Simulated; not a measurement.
# Charge state −1 of Cl_i (6-fold void) in YWClO4 (C2/m), part 2 of 2

Aim: the structure, spin and electronic states of Cl_i (6-fold void) in YWClO4 (C2/m) with charge −1. The model is a cell of 56 host atoms with 1 Cl put in.

Plane-wave PAW DFT, PBEsol and r2SCAN; relaxation and single points of a defect supercell at fixed charge in a uniform background.

So far: Set-up; Relaxation, PBEsol.

## Step 2: Relaxation, PBEsol (continued)

Level of this step: plane-wave PAW DFT, PBEsol; relaxation of all atoms of a defect supercell at fixed charge in a uniform background; PAW set soft_1.

Step by step:

```tsv
step	energy less that of the first step (eV)	largest force component (eV/Å)
1	0.0000	5.0337
2	-2.8669	1.1062
3	-3.5866	0.6021
4	-3.8594	0.4578
5	-3.9601	0.2530
6	-3.9763	0.2197
7	-3.9865	0.2277
8	-4.0007	0.1177
9	-4.0044	0.0618
10	-4.0058	0.0280
11	-4.0064	0.0171
12	-4.0067	0.0149
13	-4.0069	0.0113
14	-4.0074	0.0157
```

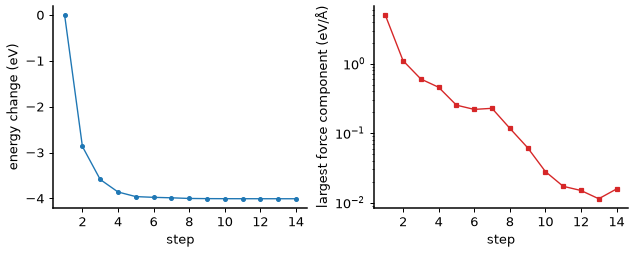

Energy and largest force along the relaxation.

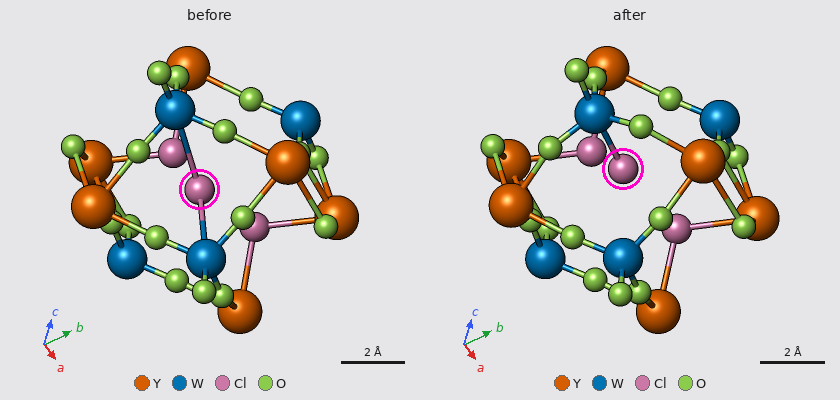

Before and after: the atoms that start within 5 Å of the centre. Cl57, which moves most, is ringed if it is among them.

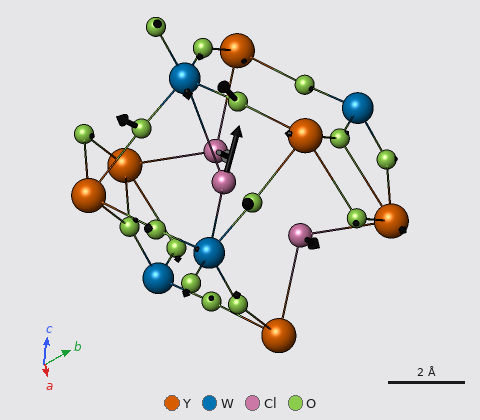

Displacements in the relaxation from the typed sites near the centre, exaggerated, the mean shift taken out; the longest in the cell stands for 0.66 Å.

The atoms that moved most (Å, from the sites as typed, ahead of the random displacement, the mean shift of all atoms taken out):

```tsv
atom	dx	dy	dz	length
Cl57	0.648	0.063	-0.121	0.662
O49	0.111	0.595	0.010	0.605
Cl22	-0.008	-0.573	-0.120	0.586
O29	-0.004	0.371	-0.134	0.394
Cl18	-0.029	-0.280	0.090	0.295
O28	-0.043	0.209	0.059	0.222
O45	-0.110	0.009	-0.122	0.164
W9	-0.112	0.022	0.113	0.160
```

The largest force component ends at 0.0157 eV/Å, within the tolerance of 0.02 eV/Å. The energy fell by 4.01 eV, counted from the randomly displaced start.

Neighbours of Cl57 at the end:

```tsv
atom	distance (Å)
W9	2.459
O49	2.792
O29	2.885
O41	3.004
O28	3.008
Cl22	3.035
O46	3.067
Cl18	3.135
O56	3.149
```

## Step 3: Single point

Defect states can disperse in a cell of this size, so the energy is taken again at a 2×2×2 shifted mesh, on the relaxed structure. This run also reports how far each state near the gap is spread.

The sampling is now a 2×2×2 shifted mesh.

Input file qm1.point/input.yaml:

```yaml
crystal:
  checkpoint: "../qm1.relax.run"
  host: checkpoint
total_charge: -1
basis:
  ecutwfc: 420
  xc_grid: 2
hamiltonian:
  xc: pbesol
  pseudopotentials: { kind: paw, paw: { folder: soft_1 }, xc_functional: pbe }
kpoints:
  mp_grid: { grid: [2, 2, 2], shift: [0.5, 0.5, 0.5] }
scf:
  occupations: { method: fermi_dirac, width: 0.01 }
  max_iter: 80
output:
  forces: true
  eigenvalues: true
  charged_corrections:
    epsilon: [[3.76, 0.0, 0.07], [0.0, 3.38, 0.0], [0.07, 0.0, 3.7]]
    static_epsilon: [[9.63, 0.0, -0.08], [0.0, 8.78, 0.0], [-0.08, 0.0, 8.85]]
    defect_position: [0.383192, 0.61277, 0.876004]
  eigenstates: { localisation: true }
  populations: true
  band_densities: [{ bands: [v1, v1] }, { bands: [c1, c1] }]
  write_density: true
  write_potential: true
  volumetric_format: npy
checkpoint:
  read: "../qm1.relax.run"
  write: "../qm1.point.run"
  compress: false
  write_wavefunctions: false
  write_every: 100000
```

Run with:

```console
$ dft run input.yaml --threads 4 --pin off --max-ram 7536MiB --backend cpu --events-out ev --progress --plain --runs-dir out
```

Numbers of over 12 decimals in the logs are rounded to 6 here.

The program printed:

```text
[...]
crystal.checkpoint: the structure is that of <dir>, a `relax` run, at its step 14: its result, under pbesol at a charge of -1 e; 57 atoms read, 0 with a starting moment; crystal.structure_sha256 for this input is
[...]
Crystal: 57 atoms, lattice volume = 962.033 Å³
Basis set: ecut = 420 eV, 18833 PW (Γ), exchange–correlation on 144×144×180 points (8 copies of the dense FFT grid, shifted against one another)
Bands: 285, of which v1, the nominal top of the filled ones, is band 228 counted from 1 (227 counted from 0)
Symmetry: 1 space group operations
[...]
k-points: 4 of 8 (time reversal used)
[...]
Stability of the state it starts from, as read at its close in the unpolarized treatment: not read negative (Ritz values of 1 − χ₀K, real part plus size of imaginary part, from 1.0 to 1.1, by its mixing steps under no symmetry)
[...]
iter 1 solved again at ethr=1.62e-7 eV; its pass at ethr=3.10e-3 eV (dr2=7.37e-4 eV) is discarded
[...]
SCF iter   6: F=-139974.111658 eV  HF=-139974.111658 eV  |F-HF|=2.90e-8  |Δ(HF+E_count)|=   1.42e-8  Δρ=3.07e-6  dr2=9.65e-8  ethr=2.19e-11  ⟨swp⟩=7.5  Hψ=7253  notcnv=0
SCF 1 converged in 6 iterations: F = -139974.111658 eV  dr2 = 9.65e-8
[...]
SCF converged after 6 iterations
Free energy (F): -139974.111658 eV
[...]
Internal energy: -139974.111658 eV  (E = F + TS)
E sigma→0 (E₀):  -139974.111658 eV
Fermi energy:    7.314905 eV
[...]
--- Forces (eV/Å), atoms counted from 1 ---
  atom   1  Y      0.00935470    -0.00356772    -0.00519939
  atom   2  Y      0.01420178     0.00456013    -0.00135911
  [... 6 atoms left out ...]
  atom   9  W      0.09912384    -0.02972142     0.05113702
  [... 6 atoms left out ...]
  atom  16  W     -0.00592232    -0.02165233    -0.00236270
  [... 1 atom left out ...]
  atom  18  Cl     0.02789057    -0.00630990    -0.01080746
  [... 3 atoms left out ...]
  atom  22  Cl    -0.00242162     0.00508022    -0.00158530
  [... 5 atoms left out ...]
  atom  28  O     -0.00196676     0.00371501    -0.00484381
  atom  29  O     -0.01146194     0.01185047    -0.01233368
  [... 8 atoms left out ...]
  atom  38  O      0.00155327    -0.00489443    -0.01393215
  [... 10 atoms left out ...]
  atom  49  O      0.00213761    -0.00323949    -0.00048682
  [... 6 atoms left out ...]
  atom  56  O      0.01624596     0.01615149    -0.00740122
  atom  57  Cl    -0.04658059    -0.00194826     0.00943264
  max |Σ_I F_I| component: 6.06e-5 eV/Å
[...]
F Makov-Payne    = n/a  (the rows are of the electrons' constant alone; dft place-levels tells what screens the charge)
[...]
--- Band table (eV) ---
[...]
[... further k-points left out ...]
--- Löwdin populations: 57 sites ---
  site symbol       q [e]
     0      Y      9.9318
     1      Y      9.9457
  [... 6 atoms left out ...]
     8      W     12.2533
  [... 6 atoms left out ...]
    15      W     12.1983
  [... 1 atom left out ...]
    17     Cl      7.3352
  [... 3 atoms left out ...]
    21     Cl      7.3291
  [... 5 atoms left out ...]
    27      O      6.5793
    28      O      6.5852
  [... 8 atoms left out ...]
    37      O      6.5896
  [... 10 atoms left out ...]
    48      O      6.5617
  [... 6 atoms left out ...]
    55      O      6.5472
    56     Cl      7.4105
  spilling = 0.004810 (of n_electrons = 456.000000)
--- Band densities, each state counted as filled ---
  window                                       electrons  max residual (eV)  cut levels
  bands: [v1, v1]                               2.000000            8.0e-10           0
  bands: [c1, c1]                               2.000000             4.8e-5           0
```

Elapsed: 91 s, on 4 threads of Arm Neoverse V1, shared host; peak memory 4.9 GiB; 5.9 min of CPU time.

Under PBEsol at a 2×2×2 shifted mesh the largest force component on this structure is 0.10 eV/Å.

States next to the filling edge at the first k-point, on the run's own zero (eigenstates.tsv). The participation number counts the atoms that a state is spread over, of 57; bands count from 0.

```tsv
spin	band	energy (eV)	occupation	participation	largest share on	share
both	222	5.007	2.00	8.9	Cl24	0.19
both	223	5.124	2.00	6.9	Cl19	0.22
both	224	5.311	2.00	8.7	Cl57	0.25
both	225	5.367	2.00	7.6	Cl21	0.19
both	226	5.484	2.00	3.1	Cl57	0.54
both	227	5.979	2.00	3.2	Cl57	0.50
both	228	8.796	0.00	8.6	W9	0.31
both	229	8.840	0.00	18.1	W11	0.12
both	230	8.895	0.00	23.4	W11	0.09
both	231	8.980	0.00	20.1	W9	0.11
both	232	9.085	0.00	18.2	W11	0.16
```

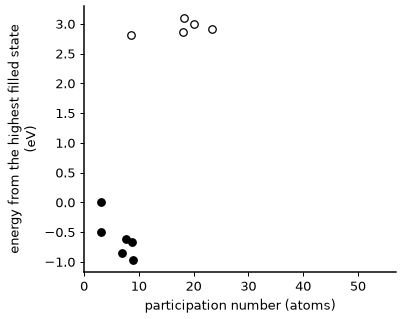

States next to the filling edge at the first k-point: energy against spread. Filled marks are occupied, open marks empty.

Under PBEsol at the first k-point of a 2×2×2 shifted mesh, the highest filled state is spread over 3 of 57 atoms, and the lowest empty one, 2.82 eV above it, is spread over 9 of 57 atoms.

Löwdin populations of the atoms near the centre, and their excess over far atoms of the same element, which can also hold differences between inequivalent host sites (the log counts sites from 0):

```tsv
atom	distance from the centre (Å)	electrons	excess
Cl57	0.66	7.410	0.043
O56	2.70	6.547	-0.025
Cl18	2.86	7.335	-0.032
O28	2.87	6.579	0.007
W9	2.94	12.253	0.058
W16	2.96	12.198	0.003
O29	3.01	6.585	0.013
Cl22	3.10	7.329	-0.038
```

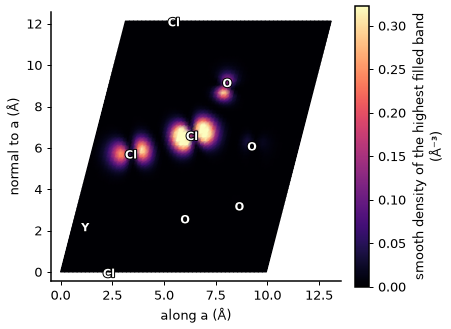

Smooth density of the highest filled band in the ac plane at fractional y = 0.613, through the centre, with atoms of Y and Cl and O within 0.45 Å of it.

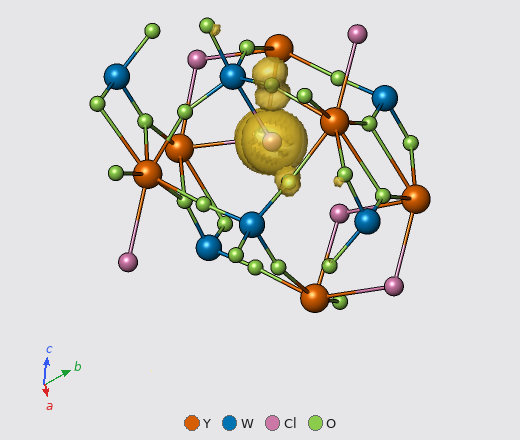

Surface of smooth density of the highest filled band = 0.036 Å⁻³, which holds about 70 % of the integral of its size. Atoms within 5.5 Å of the centre are drawn.

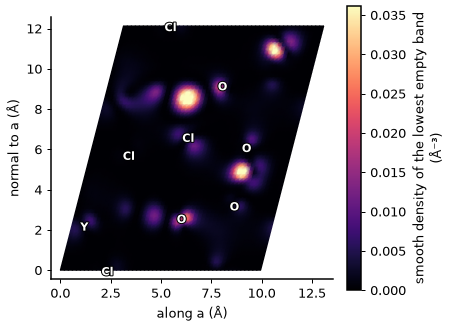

Smooth density of the lowest empty band in the ac plane at fractional y = 0.613, through the centre, with atoms of Y and Cl and O within 0.45 Å of it.

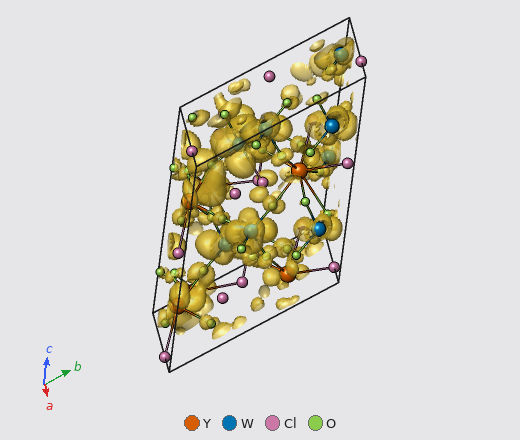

Surface of smooth density of the lowest empty band = 0.0045 Å⁻³, which holds about 70 % of the integral of its size. Bonds to atoms that aren't drawn are left out.

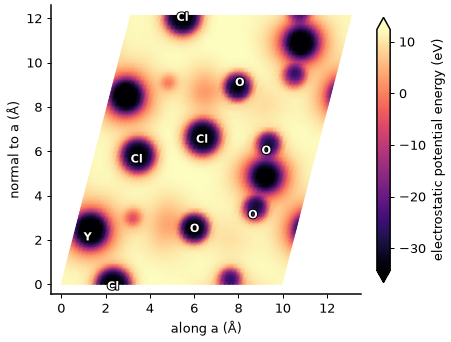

Electrostatic potential energy in the ac plane at fractional y = 0.613, through the centre, with atoms of Y and Cl and O within 0.45 Å of it. With pseudopotentials it is smooth inside the atoms' cores, unlike the true potential.

## Step 4: Levels and charges at this geometry, r2SCAN

r2SCAN on the same structure is run to see how far the result rests on the functional, though not on the errors that semilocal functionals share; the sampling changes too, to one point at (¼, ¼, ¼), so differences hold both changes. This run also reports how far each state near the gap is spread.

The sampling is now one point at (¼, ¼, ¼).

qm1.r2scan/input.yaml, as its differences from qm1.point/input.yaml of step 3:

```diff
@@ -5,9 +5,9 @@
 basis:
-  ecutwfc: 420
+  ecutwfc: 500
   xc_grid: 2
 hamiltonian:
-  xc: pbesol
-  pseudopotentials: { kind: paw, paw: { folder: soft_1 }, xc_functional: pbe }
+  xc: r2scan
+  pseudopotentials: { kind: paw, paw: { folder: soft_1 } }
 kpoints:
-  mp_grid: { grid: [2, 2, 2], shift: [0.5, 0.5, 0.5] }
+  mp_grid: { grid: [1, 1, 1], shift: [0.25, 0.25, 0.25] }
 scf:
@@ -29,4 +29,3 @@
 checkpoint:
-  read: "../qm1.relax.run"
-  write: "../qm1.point.run"
+  write: "../qm1.r2scan.run"
   compress: false
```

The program printed:

```text
[...]
Crystal: 57 atoms, lattice volume = 962.033 Å³
Basis set: ecut = 500 eV, 24433 PW (Γ), exchange–correlation on 150×160×192 points (8 copies of the dense FFT grid, shifted against one another)
Bands: 285, of which v1, the nominal top of the filled ones, is band 228 counted from 1 (227 counted from 0)
Symmetry: 1 space group operations
[...]
k-points: 1
[...]
SCF iter   1: F=—  HF=-142103.565319 eV  |F-HF|=—  |Δ(HF+E_count)|=         —  Δρ=8.64e-2  dr2=1.25e2  dr2_τ=9.27e0  ethr=3.10e-3  ⟨swp⟩=6.0  Hψ=997  notcnv=0  defer=31
[...]
SCF iter  13: F=-142079.164013 eV  HF=-142079.164013 eV  |F-HF|=2.88e-8  |Δ(HF+E_count)|=   1.63e-7  Δρ=2.31e-6  dr2=5.04e-8  dr2_τ=5.23e-9  ethr=2.19e-11  ⟨swp⟩=17.0  Hψ=2331  notcnv=0
SCF 1 converged in 13 iterations: F = -142079.164013 eV  dr2 = 5.04e-8
[...]
SCF converged after 13 iterations
[...]
atom  56  O      0.03739558     0.00853960     0.34106720
  atom  57  Cl    -0.07125215    -0.03179945     0.02850779
  max |Σ_I F_I| component: 1.19e-3 eV/Å
[...]
--- Band table (eV) ---
[...]
--- Löwdin populations: 57 sites ---
  site symbol       q [e]
     0      Y      9.8112
     1      Y      9.8265
  [... 6 atoms left out ...]
     8      W     12.1254
  [... 6 atoms left out ...]
    15      W     12.0772
  [... 1 atom left out ...]
    17     Cl      7.3773
  [... 3 atoms left out ...]
    21     Cl      7.3713
  [... 5 atoms left out ...]
    27      O      6.6287
    28      O      6.6358
  [... 8 atoms left out ...]
    37      O      6.6410
  [... 10 atoms left out ...]
    48      O      6.6099
  [... 6 atoms left out ...]
    55      O      6.5942
    56     Cl      7.4450
  spilling = 0.004751 (of n_electrons = 456.000000)
--- Band densities, each state counted as filled ---
  window                                       electrons  max residual (eV)  cut levels
  bands: [v1, v1]                               2.000000            8.1e-10           0
  bands: [c1, c1]                               2.000000             2.3e-4           0
[key lines of the parts left out:]
Free energy (F): -142079.164013 eV
Fermi energy:    7.339029 eV
```

It took 47 s on 4 threads; peak memory 2.4 GiB.

Under r2SCAN at one point at (¼, ¼, ¼) the largest force component on this structure is 0.35 eV/Å, so it isn't at rest in these settings.

Under r2SCAN at one point at (¼, ¼, ¼), the highest filled state is spread over 3 of 57 atoms, and the lowest empty one, 3.21 eV above it, is spread over 7 of 57 atoms.

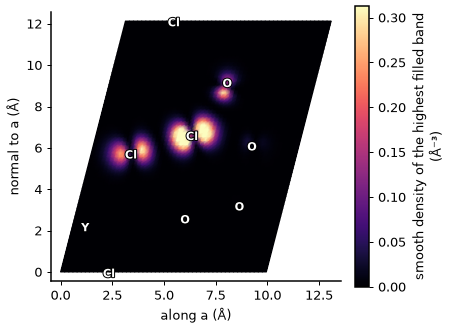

Smooth density of the highest filled band in the ac plane at fractional y = 0.613, through the centre, with atoms of Y and Cl and O within 0.45 Å of it.

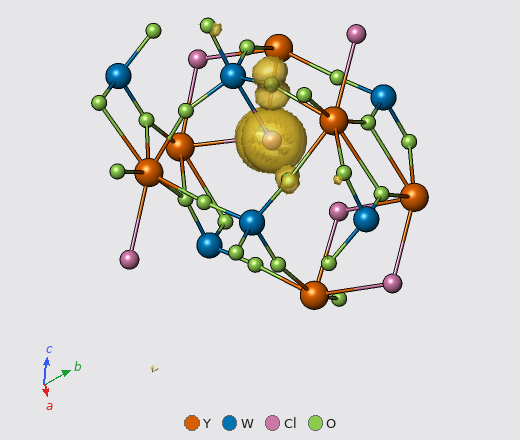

Surface of smooth density of the highest filled band = 0.037 Å⁻³, which holds about 70 % of the integral of its size. Atoms within 5.5 Å of the centre are drawn.

From the caveats of place-levels on the PBEsol run of this state at a 2×2×2 shifted mesh, each cut to its opening words:

- charge −1: it parts from the run at its places by a charge that spreads by about 2.2 Å along one vector (1.7 Å or more is wide), by its potential at epsilon [[3.76, 0, [...]
- charge −1: the far atoms show a dipole or second moment of the defect's charge, for which the correction takes or leaves out 0.224 eV: further moments aren't read, and [...]
- charge −1: its displacements don't fall off away from the defect: farther atoms stand 0.075 Å off the host's places

## Step 5: Summary of results

| Quantity | Value |
| --- | --- |
| charge | −1 |
| total moment | none, the run has no spin polarisation |
| energy gained in the first finished relaxation of this state as set up | 4.01 eV, from the start as set up |
| largest displacement from the places given at the start (PBEsol) | 0.66 Å |
| neighbours of Cl57 (PBEsol) | W 2.46, O 2.79, O 2.89, O 3.00, O 3.01, Cl 3.04, O 3.07 Å |
| highest filled state at the first k-point (PBEsol, 2×2×2 shifted mesh) | spread over 3 of 57 atoms |
| lowest empty state at the first k-point (PBEsol, 2×2×2 shifted mesh) | 2.82 eV above it, spread over 9 of 57 atoms |
| highest filled state at the first k-point (r2SCAN, one point at (¼, ¼, ¼)) | spread over 3 of 57 atoms |
| lowest empty state at the first k-point (r2SCAN, one point at (¼, ¼, ¼)) | 3.21 eV above it, spread over 7 of 57 atoms |

What this shows: At charge −1 the cell relaxes by 4.01 eV from its start (a figure that depends in part on that start) in its first finished relaxation; after the last one (PBEsol) atoms stand up to 0.66 Å from the places given at the start; at the first k-point (PBEsol, 2×2×2 shifted mesh) the highest filled state is spread over 3 of 57 atoms and the lowest empty one lies 2.82 eV above it. place-levels (PBEsol) holds charge −1 at 0 μB, and puts (0/−1) at 0.92 eV above the valence top, with a gap of 3.19 eV. The energy fell by 4.007 eV from the randomly displaced start; against the sites as typed, Cl57 ends farthest off, by 0.66 Å, once the mean shift is taken out. Cl57 ends 0.66 Å from where it was put, so the defect's name tells the start alone. Against a neutral run at the same places, place-levels reads the difference in charge as wide (2.21 Å where it is widest against the cell, wide from 1.66 Å); the carrier so read can be that of either run. Keep in mind (PBEsol results): PBEsol makes the gap too small and tends to spread out bound carriers; spin–orbit coupling, which can matter with heavy atoms, is left out.

[Logs are printed without paths, hosts, clocks, repeated set-up lines and the standing remarks that a program may print on its own settings, such as how far it seeks lower states.]

[Hosts, paths, dates, database ids (printed as entryN), source tags and the programs' standing remarks are cut or masked in the printed files.]

[A defect's name tells the site on which it was built; relaxed atoms can leave that site.]

[For some hosts the program warned that the k-mesh of the response run may be too coarse for force constants and the static dielectric constant; such warnings are not shown here.]
